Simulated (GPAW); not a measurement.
# Optical spectrum of GaP, level by level

Aim: to see which settings the spectrum of GaP depends on, and what each costs.

Method: DFT, RPBE, plane-wave PAW (GPAW data sets), scalar-relativistic, RPA, optical limit, in GPAW 26.7.0.

**1. Starting point**

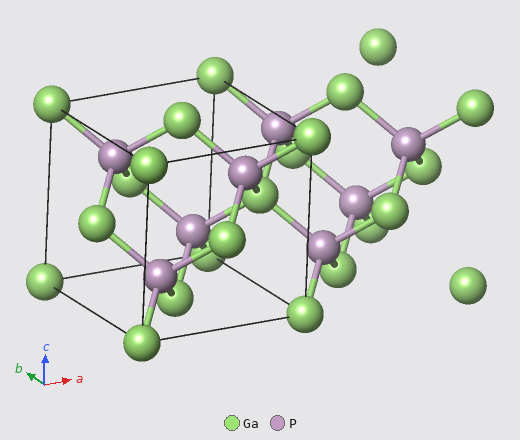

The cell as given, slightly off an axis (gallium green, phosphorus pink). 2×1×1 cells are drawn. This picture shows the conventional cell, with its axes. Bonds to atoms that aren't drawn are left out. Some periodic images of atoms are drawn too.

**2. Ground state**

The self-consistent density comes first; it also tells whether there is a gap, which decides the occupations and the need for a Drude term.

This step: DFT, RPBE, plane-wave PAW (GPAW data sets), scalar-relativistic, ground state (GPAW 26.7.0).

Input file gs.py:

```python
from ase import Atoms
from ase.dft.bandgap import bandgap
from gpaw import GPAW, PW, FermiDirac

atoms = Atoms(['Ga', 'P'],
              cell=[[0.00000000, 2.72525000, 2.72525000],
                    [2.72525000, 0.00000000, 2.72525000],
                    [2.72525000, 2.72525000, 0.00000000]],
              scaled_positions=[[0.00000000, 0.00000000, 0.00000000],
                                [0.75000000, 0.75000000, 0.75000000]],
              pbc=[True, True, True])
atoms.calc = GPAW(mode=PW(500), xc='RPBE', kpts={'size': (7, 7, 7), 'gamma': True},
                  occupations=FermiDirac(0.05), maxiter=150, txt='gs.txt')
print('energy (eV)', atoms.get_potential_energy())
print('Fermi level (eV)', atoms.calc.get_fermi_level())
print('valence electrons', atoms.calc.get_number_of_electrons())
print('gap (eV)', bandgap(atoms.calc, output=None)[0])
print('direct gap (eV)', bandgap(atoms.calc, direct=True, output=None)[0])
atoms.calc.write('gs.gpw')
```

Launch:

```
> OMP_NUM_THREADS=1 python gs.py
```

Numbers of over 12 decimals in the logs are rounded to 6 here.

The log of the run:

```text
__  _  _
 | _ |_)|_||  |
 |__||  | ||/\| - 26.7.0

Versions:
  Python: 3.12.14
  ASE:    3.29.0
  Numpy:  2.5.5
  Scipy:  1.18.1
  Libxc:  7.0.0

Input parameters:
  mode=PW(ecut=500.0),
  kpts=MonkhorstPack(size=(7, 7, 7), gamma=True),
  maxiter=150,
  occupations=Occupations(name='fermi-dirac', width=0.05, fixmagmom=False),
  xc=XC(name='RPBE')

Diagonalizing LCAO Hamiltonian
Converting LCAO to pw mode

[...]
|          6 |         9.018 |     0.000 |
|          7 |         9.018 |     0.000 |

Gap: 1.708 eV
Transition (v -> c):
  (s=0, k=0, n=3, [0.00, 0.00, 0.00]) -> (s=0, k=16, n=4, [0.43, 0.43, 0.00])
Direct/indirect transitions are different
Direct gap: 2.019 eV
Transition at: (s=0, k=0, n=3, [0.00, 0.00, 0.00])

--- standard output ---
energy (eV) -8.340785
Fermi level (eV) 5.885636
valence electrons 8.0
gap (eV) 1.708007
direct gap (eV) 2.019378
[key lines of the parts left out:]
Converged in 8 steps
Free energy:      -8.340785
dipole moment: (-10.782113, -10.782113, -10.782113)  # |e|*Ang
```

Run time: 3.1 s. Hardware: 1 thread of Arm Neoverse V2, shared host; peak memory 0.13 GiB.

This step gave:

* energy: -8.341 eV
* Fermi energy: 5.886 eV
* gap on the k-mesh: 1.708 eV
* direct gap on the mesh: 2.019 eV
* electrons: 8

There is a gap, 1.71 eV on this mesh (points off the mesh can give less), so no carriers' term is needed.

**3. Bands for the response**

At the fixed density, many empty bands are solved on the mesh of the response, since the spectrum sums over them.

This step: DFT, RPBE, plane-wave PAW (GPAW data sets), scalar-relativistic, bands at fixed density (GPAW 26.7.0).

Input file nscf.py:

```python
from ase.dft.bandgap import bandgap
from gpaw import GPAW, FermiDirac

calc = GPAW('gs.gpw').fixed_density(kpts={'size': (16, 16, 16), 'gamma': True}, nbands=22, convergence={'bands': 16},
                                    occupations=FermiDirac(0.001), txt='nscf.txt')
print('gap (eV)', bandgap(calc, output=None)[0])
print('direct gap (eV)', bandgap(calc, direct=True, output=None)[0])
calc.write('full.gpw', mode='all')
```

Launch:

```
> OMP_NUM_THREADS=1 python nscf.py
```

The log of the run:

```text
Diagonalizing LCAO Hamiltonian
Converting LCAO to pw mode
convergence criteria:
- Maximum integral of absolute [eigenst]ate change: 4e-08 eV^2 / valence electron
maximum number of iterations: 150

SCF iterations
|iter     |      energy | eigst |  dens |
|iter:   1||             | +2.74 |       |
|iter:   2||             | +1.12 |       |
|iter:   3||             | -1.20 |       |
|iter:   4||             | -2.90 |       |
|iter:   5||             | -4.61 |       |
|iter:   6||             | -6.13 |       |
|iter:   7||             | -7.37 |       |
|iter:   8||             | -8.34c|       |
SCF steps: 8
  __  _  _
 | _ |_)|_||  |
 |__||  | ||/\| - 26.7.0

Versions:
  Python: 3.12.14
  ASE:    3.29.0
  Numpy:  2.5.5
  Scipy:  1.18.1
  Libxc:  7.0.0

Input parameters:
  mode=PW(ecut=500.0),
  convergence={'bands': 16},
  gpts=array([20, 20, 20]),
  kpts=MonkhorstPack(size=(16, 16, 16), gamma=True),
  maxiter=150,
  nbands=22,
  occupations=Occupations(name='fermi-dirac', width=0.001, fixmagmom=False),
  parallel={},
  xc=XC(name='RPBE')

--- standard output ---
gap (eV) 1.710359
direct gap (eV) 2.019378
```

It took 31 s on 1 thread; peak memory 0.22 GiB.

This step gave:

| Property | Result |
| --- | --- |
| gap on the k-mesh | 1.710 eV |

**4. Dielectric function, RPA**

Transitions between filled and empty bands, summed over the zone, give the optical response, so mesh, band count and broadening shape it.

The induced potential is part of this response.

This step: DFT, RPBE, plane-wave PAW (GPAW data sets), scalar-relativistic, RPA, optical limit (GPAW 26.7.0).

Input file df.py:

```python
from gpaw.response.df import DielectricFunction

df = DielectricFunction('full.gpw', frequencies={'type': 'nonlinear', 'domega0': 0.03, 'omega2': 8},
                        ecut=50,
                        eta=0.1,
                        nbands=16,
                        txt='df.txt')
for direction in ['x']:
    df.get_dielectric_function(xc='RPA', direction=direction, filename=f'df_{direction}.csv')
```

Launch:

```
> OMP_NUM_THREADS=1 python df.py
```

The log of the run:

```text
Using integrator: PointIntegrator
NonLinearFrequencyDescriptor(from 0.000 to 36.247 eV, 421 points)
Nonperiodic BCs:  [False False False]
Using integrator: PointIntegrator
NonLinearFrequencyDescriptor(from 0.000 to 36.247 eV, 421 points)
Nonperiodic BCs:  [False False False]

Calculating chi0 body with:
    Ground state adapter containing:
    Number of spins: 1
    Number of kpoints: 4096
    Number of irreducible kpoints: 145
    Number of completely occupied states: 4
    Number of partially occupied states: 4

    Linear response parametrization:
    q_c: [0.0, 0.0, 0.0]
[...]
Calculating chi0 optical extensions with:
    Ground state adapter containing:
    Number of spins: 1
    Number of kpoints: 4096
    Number of irreducible kpoints: 145
    Number of completely occupied states: 4
    Number of partially occupied states: 4

    Linear response parametrization:
    Number of frequency points: 421
    Planewave cutoff: 50.0
    Number of bands: 16
    Number of planewaves: 27
    Broadening (eta): 0.1
Integrating chi0 head and wings.

Symmetries of q_c:
    Direct symmetries (Uq -> q): 24
    Indirect symmetries (TUq -> q): 24
In total 48 allowed symmetries.

145 groups of equivalent kpoints. 96.4599609375% reduction.

Integral kind: spectral function wings
```

Elapsed: 4.7 s, on 1 thread; peak memory 0.22 GiB.

Numbers from this step:

| Property | Result |
| --- | --- |
| electronic dielectric constant ε∞, mean over x, y and z (by symmetry where fewer were run) | 9.227 |
| main peak of Im epsilon, first axis | 4.566 eV |

The Im ε, E ∥ x has structure finer than the step of the table below, so its rows give means over 1 eV, whole bins alone (the curve runs from 0 to 19.1 eV). Peaks (eV: height): 4.6: 26.9, 5.0: 21.7, 6.0: 11.1.

Values under the direct gap are tails of Lorentzian lines. Table of Im ε, E ∥ x by photon energy; means over each step:

```csv
photon energy (eV),"Im ε, E ∥ x"
1,0.116
2,0.808
3,7.36
4,13.4
5,16.3
6,9.04
7,4.61
8,2.77
9,2.26
10,1.68
11,1.20
12,0.864
13,0.615
14,0.500
15,0.405
16,0.322
17,0.327
18,0.305
```

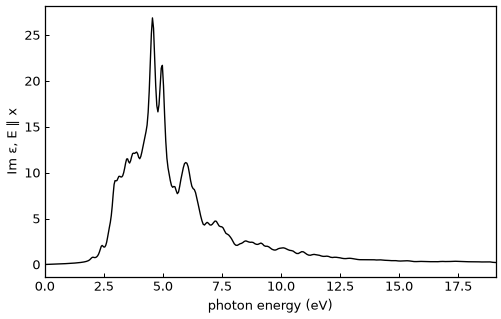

Im ε, E ∥ x against photon energy.

**5. Long-range kernel, α = 0.5 with scissors of 1.5 eV**

The long-range kernel −α/q² adds an attraction of electron and hole with one typed parameter; it suits continuum excitons, not bound series.

This step: DFT, RPBE, plane-wave PAW (GPAW data sets), scalar-relativistic, linear-response TDDFT with the long-range kernel, α = 0.5, optical limit (GPAW 26.7.0).

Changes to df.py since step 4:

```diff
@@ -6,4 +6,5 @@
                         nbands=16,
+                        eshift=1.5,
                         txt='df.txt')
 for direction in ['x']:
-    df.get_dielectric_function(xc='RPA', direction=direction, filename=f'df_{direction}.csv')
+    df.get_dielectric_function(xc='LR0.5', direction=direction, filename=f'df_{direction}.csv')
```

Launch:

```
> OMP_NUM_THREADS=1 python df.py
```

The log of the run:

```text
Using integrator: PointIntegrator
NonLinearFrequencyDescriptor(from 0.000 to 36.247 eV, 421 points)
Nonperiodic BCs:  [False False False]
Using integrator: PointIntegrator
NonLinearFrequencyDescriptor(from 0.000 to 36.247 eV, 421 points)
Nonperiodic BCs:  [False False False]

Calculating chi0 body with:
    Ground state adapter containing:
    Number of spins: 1
    Number of kpoints: 4096
    Number of irreducible kpoints: 145
    Number of completely occupied states: 4
    Number of partially occupied states: 4

    Linear response parametrization:
    q_c: [0.0, 0.0, 0.0]
[...]
Calculating chi0 optical extensions with:
    Ground state adapter containing:
    Number of spins: 1
    Number of kpoints: 4096
    Number of irreducible kpoints: 145
    Number of completely occupied states: 4
    Number of partially occupied states: 4

    Linear response parametrization:
    Number of frequency points: 421
    Planewave cutoff: 50.0
    Number of bands: 16
    Number of planewaves: 27
    Broadening (eta): 0.1
Integrating chi0 head and wings.

Symmetries of q_c:
    Direct symmetries (Uq -> q): 24
    Indirect symmetries (TUq -> q): 24
In total 48 allowed symmetries.

145 groups of equivalent kpoints. 96.4599609375% reduction.

Integral kind: spectral function wings
```

Run time: 4.7 s. Hardware: 1 thread; peak memory 0.22 GiB.

Numbers from this step:

* electronic dielectric constant ε∞, mean over x, y and z (by symmetry where fewer were run): 9.324
* main peak of Im epsilon, first axis: 4.387 eV

The Im ε has structure finer than the step of the table below, so its rows give means over 2 eV, whole bins alone (the curve runs from 0 to 19.1 eV). Peaks (eV: height): base run 4.6: 26.9, 5.0: 21.7, 6.0: 11.1; long-range kernel, α = 0.5 with scissors of 1.5 eV 4.4: 32.9, 5.9: 23.3.

The runs together. Table of Im ε by photon energy; means over each step:

```csv
photon energy (eV),base run,"long-range kernel, α = 0.5 with scissors of 1.5 eV"
2,1.64,0.220
4,14.4,12.5
6,8.63,14.7
8,3.09,4.54
10,1.70,1.92
12,0.871,1.20
14,0.496,0.651
16,0.338,0.419
18,0.305,0.311
```

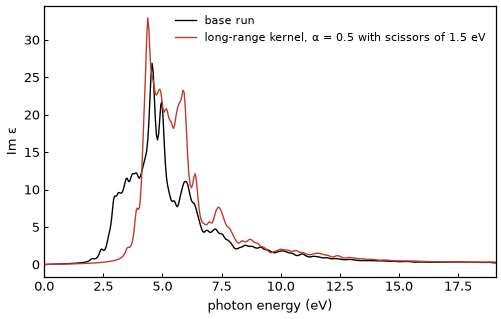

Im ε, plotted against photon energy.

ε∞ goes from 9.23 to 9.32 and the main peak goes from 4.57 to 4.39 eV, at about the same cost with the bands' step included (this step alone took 4.7 s, against 4.7 s). Kernel and scissors change together here, so their effects are mixed.

**6. Local-field cutoff, 15 eV**

The size of the dielectric matrix is changed.

This step: DFT, RPBE, plane-wave PAW (GPAW data sets), scalar-relativistic, RPA, optical limit (GPAW 26.7.0).

Input file df.py:

```python
from gpaw.response.df import DielectricFunction

df = DielectricFunction('full.gpw', frequencies={'type': 'nonlinear', 'domega0': 0.03, 'omega2': 8},
                        ecut=15,
                        eta=0.1,
                        nbands=16,
                        txt='df.txt')
for direction in ['x']:
    df.get_dielectric_function(xc='RPA', direction=direction, filename=f'df_{direction}.csv')
```

Launch:

```
> OMP_NUM_THREADS=1 python df.py
```

The log of the run:

```text
Using integrator: PointIntegrator
NonLinearFrequencyDescriptor(from 0.000 to 36.247 eV, 421 points)
Nonperiodic BCs:  [False False False]
Using integrator: PointIntegrator
NonLinearFrequencyDescriptor(from 0.000 to 36.247 eV, 421 points)
Nonperiodic BCs:  [False False False]

Calculating chi0 body with:
    Ground state adapter containing:
    Number of spins: 1
    Number of kpoints: 4096
    Number of irreducible kpoints: 145
    Number of completely occupied states: 4
    Number of partially occupied states: 4

    Linear response parametrization:
    q_c: [0.0, 0.0, 0.0]
[...]
Calculating chi0 optical extensions with:
    Ground state adapter containing:
    Number of spins: 1
    Number of kpoints: 4096
    Number of irreducible kpoints: 145
    Number of completely occupied states: 4
    Number of partially occupied states: 4

    Linear response parametrization:
    Number of frequency points: 421
    Planewave cutoff: 15.0
    Number of bands: 16
    Number of planewaves: 1
    Broadening (eta): 0.1
Integrating chi0 head and wings.

Symmetries of q_c:
    Direct symmetries (Uq -> q): 24
    Indirect symmetries (TUq -> q): 24
In total 48 allowed symmetries.

145 groups of equivalent kpoints. 96.4599609375% reduction.

Integral kind: spectral function wings
```

It took 4.6 s on 1 thread; peak memory 0.2 GiB.

Numbers from this step:

- electronic dielectric constant ε∞, mean over x, y and z (by symmetry where fewer were run): 10.17
- main peak of Im epsilon, first axis: 4.540 eV

The local-field cutoff is low, so local fields may not be converged.

The Im ε has structure finer than the step of the table below, so its rows give means over 2 eV, whole bins alone (the curve runs from 0 to 19.1 eV). Peaks (eV: height): base run 4.6: 26.9, 5.0: 21.7, 6.0: 11.1; local-field cutoff, 15 eV 4.6: 32.3, 4.9: 24.7, 5.9: 13.5.

The runs together. The Im ε by photon energy; means over each step:

```
photon energy (eV)  base run  local-field cutoff, 15 eV
                 2      1.64                       1.73
                 4      14.4                       16.9
                 6      8.63                       9.59
                 8      3.09                       3.25
                10      1.70                       1.56
                12     0.871                      0.692
                14     0.496                      0.369
                16     0.338                      0.225
                18     0.305                      0.132
```

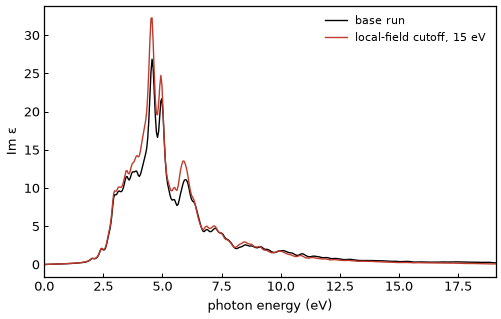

Im ε against photon energy.

ε∞ goes from 9.23 to 10.2 and the main peak goes from 4.57 to 4.54 eV, at about the same cost with the bands' step included (this step alone took 4.6 s, against 4.7 s).

**7. One more variant**

In this try the input is made faulty on purpose, to show what that does.

Changes to df.py since step 6:

```diff
@@ -3,3 +3,3 @@
 df = DielectricFunction('full.gpw', frequencies={'type': 'nonlinear', 'domega0': 0.03, 'omega2': 8},
-                        ecut=15,
+                        ecut=1,
                         eta=0.1,
```

Launch:

```
> OMP_NUM_THREADS=1 python df.py
```

The log of the run:

```text
Using integrator: PointIntegrator
NonLinearFrequencyDescriptor(from 0.000 to 36.247 eV, 421 points)
Nonperiodic BCs:  [False False False]
Using integrator: PointIntegrator
NonLinearFrequencyDescriptor(from 0.000 to 36.247 eV, 421 points)
Nonperiodic BCs:  [False False False]

Calculating chi0 body with:
    Ground state adapter containing:
    Number of spins: 1
    Number of kpoints: 4096
    Number of irreducible kpoints: 145
    Number of completely occupied states: 4
    Number of partially occupied states: 4

    Linear response parametrization:
    q_c: [0.0, 0.0, 0.0]
    Number of frequency points: 421
    Planewave cutoff: 1.0
    Number of bands: 16
    Number of planewaves: 1
    Broadening (eta): 0.1

Integrating chi0 body.

Symmetries of q_c:
    Direct symmetries (Uq -> q): 24
    Indirect symmetries (TUq -> q): 24
In total 48 allowed symmetries.

145 groups of equivalent kpoints. 96.4599609375% reduction.

Integral kind: spectral function

Calculating chi0 optical extensions with:
    Ground state adapter containing:
    Number of spins: 1
    Number of kpoints: 4096
    Number of irreducible kpoints: 145
    Number of completely occupied states: 4
    Number of partially occupied states: 4

    Linear response parametrization:
    Number of frequency points: 421
    Planewave cutoff: 1.0
    Number of bands: 16
    Number of planewaves: 1
    Broadening (eta): 0.1
Integrating chi0 head and wings.

Symmetries of q_c:
    Direct symmetries (Uq -> q): 24
    Indirect symmetries (TUq -> q): 24
In total 48 allowed symmetries.

145 groups of equivalent kpoints. 96.4599609375% reduction.

Integral kind: spectral function wings
```

The job ended after 4.6 s (1 thread; peak memory 0.2 GiB).

The run finished. A setting was moved off its sound value on purpose, so it serves as a test and not as the result.

The fault put into the input: a local-field cutoff so low that hardly any G vector is left.

The base run's input doesn't have this fault.

ε∞ goes from 9.23 to 10.2 and the main peak goes from 4.57 to 4.54 eV, at about the same cost with the bands' step included (this step alone took 4.6 s, against 4.7 s).

The Im ε has structure finer than the step of the table below, so its rows give means over 1 eV, whole bins alone (the curve runs from 0 to 19.1 eV). Peaks (eV: height): sound run 4.6: 26.9, 5.0: 21.7, 6.0: 11.1; this run 4.6: 32.3, 4.9: 24.7, 5.9: 13.5.

The runs together. Im ε against photon energy; means over each step:

| photon energy (eV) | sound run | this run |
| --- | --- | --- |
| 1 | 0.116 | 0.128 |
| 2 | 0.808 | 0.843 |
| 3 | 7.36 | 7.80 |
| 4 | 13.4 | 16.3 |
| 5 | 16.3 | 18.4 |
| 6 | 9.04 | 10.5 |
| 7 | 4.61 | 4.82 |
| 8 | 2.77 | 2.88 |
| 9 | 2.26 | 2.32 |
| 10 | 1.68 | 1.54 |
| 11 | 1.20 | 0.987 |
| 12 | 0.864 | 0.681 |
| 13 | 0.615 | 0.484 |
| 14 | 0.500 | 0.375 |
| 15 | 0.405 | 0.274 |
| 16 | 0.322 | 0.224 |
| 17 | 0.327 | 0.181 |
| 18 | 0.305 | 0.131 |

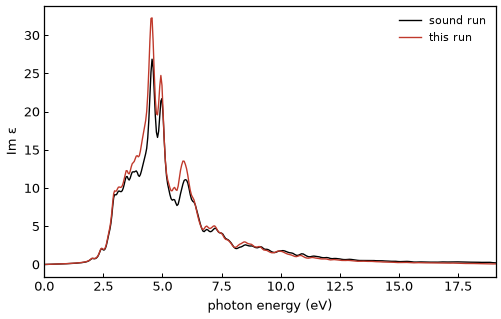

Im ε against photon energy.

**8. Tetrahedron sum**

Tetrahedron integration interpolates energies linearly between mesh points.

Changes to df.py since step 7:

```diff
@@ -3,5 +3,6 @@
 df = DielectricFunction('full.gpw', frequencies={'type': 'nonlinear', 'domega0': 0.03, 'omega2': 8},
-                        ecut=1,
+                        ecut=50,
                         eta=0.1,
                         nbands=16,
+                        integrationmode='tetrahedron integration',
                         txt='df.txt')
```

Launch:

```
> OMP_NUM_THREADS=1 python df.py
```

The log of the run:

```text
Using integrator: TetrahedronIntegrator
NonLinearFrequencyDescriptor(from 0.000 to 36.247 eV, 421 points)
Nonperiodic BCs:  [False False False]
Using integrator: TetrahedronIntegrator
NonLinearFrequencyDescriptor(from 0.000 to 36.247 eV, 421 points)
Nonperiodic BCs:  [False False False]

Calculating chi0 body with:
    Ground state adapter containing:
    Number of spins: 1
    Number of kpoints: 4096
    Number of irreducible kpoints: 145
    Number of completely occupied states: 4
    Number of partially occupied states: 4

    Linear response parametrization:
[...]
Calculating chi0 optical extensions with:
    Ground state adapter containing:
    Number of spins: 1
    Number of kpoints: 4096
    Number of irreducible kpoints: 145
    Number of completely occupied states: 4
    Number of partially occupied states: 4

    Linear response parametrization:
    Number of frequency points: 421
    Planewave cutoff: 50.0
    Number of bands: 16
    Number of planewaves: 27
    Broadening (eta): 0.1
Integrating chi0 head and wings.

Symmetries of q_c:
    Direct symmetries (Uq -> q): 24
    Indirect symmetries (TUq -> q): 24
In total 48 allowed symmetries.

145 groups of equivalent kpoints. 96.4599609375% reduction.
```

The job ended after 7.4 s (1 thread; peak memory 0.22 GiB).

Read-outs, printed or worked out from the files:

| Quantity | Value |
| --- | --- |
| electronic dielectric constant ε∞, mean over x, y and z (by symmetry where fewer were run) | 9.138 |
| main peak of Im epsilon, first axis | 4.664 eV |

The tetrahedron sum gives smoother curves; where it departs from the point sum, at least one of the two isn't converged on this mesh.

(Continued in part 2 of 2.)

[Machine, clock and banner lines and Python warnings are left out of the logs.]

[Logs are printed without paths, hosts, clocks, repeated set-up lines and the standing remarks that a program may print on its own settings, such as how far it seeks lower states.]

[Hosts, paths, dates, database ids (printed as entryN), source tags and the programs' standing remarks are cut or masked in the printed files.]
